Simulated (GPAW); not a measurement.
# The Rh L₃ absorption edge of InRh: what the core hole does

InRh, cubic, space group Pm3̄m (No. 221); a = 3.196 Å. Nearest to the absorbing atom are eight In at 2.77 Å and six Rh at 3.20 Å. GPAW gave the spectrum, with LDA and dipole transitions into the empty bands. Each line is drawn as a Gaussian of 2.13 eV full width that widens to 3.5 eV at 25 eV.

Both curves are for the same site and scaled to the same mean over the first 20 eV, so a change of the whole doesn't show. Each counts energy from its own Fermi level.

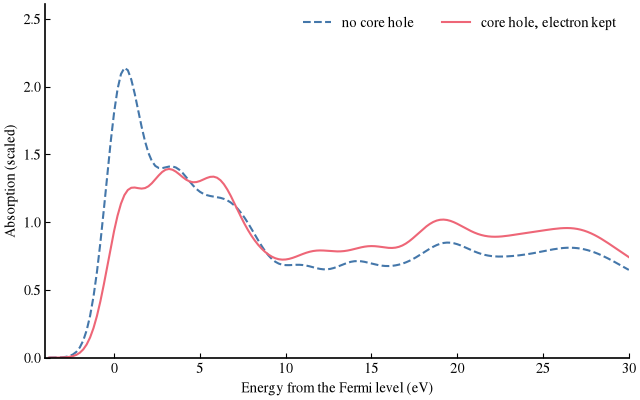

With the hole, the first 6 eV of the scaled curve hold 15 % less weight than without it. Point by point the curves differ by up to 45 % of the greatest height. In a metal the hole can pull levels below the Fermi level, where they fill and no longer absorb. Only the L₃ part is shown: the L₂ edge isn't added. With holes 5.5 Å apart the shape may not be converged with the size of the cell.

Values given without a source come from calculations.

Run times and hardware (GPAW, LDA, InRh, cutoff 430 eV), all on 4 MPI ranks of Intel Xeon 6975P-C (Granite Rapids), shared host:

| run | atoms | k-mesh | spectrum's k-mesh | empty bands | core hole | wall time |
| --- | --- | --- | --- | --- | --- | --- |
| SCF | 2 | 8×8×8 | – | – | – | 9.1 s |
| core-level spectrum | 2 | 11×11×11 | 8×8×8 | 28 | – | 14 s |
| core-level spectrum | 8 | 6×6×6 | 6×6×6 | 101 | XCH | 53 s |
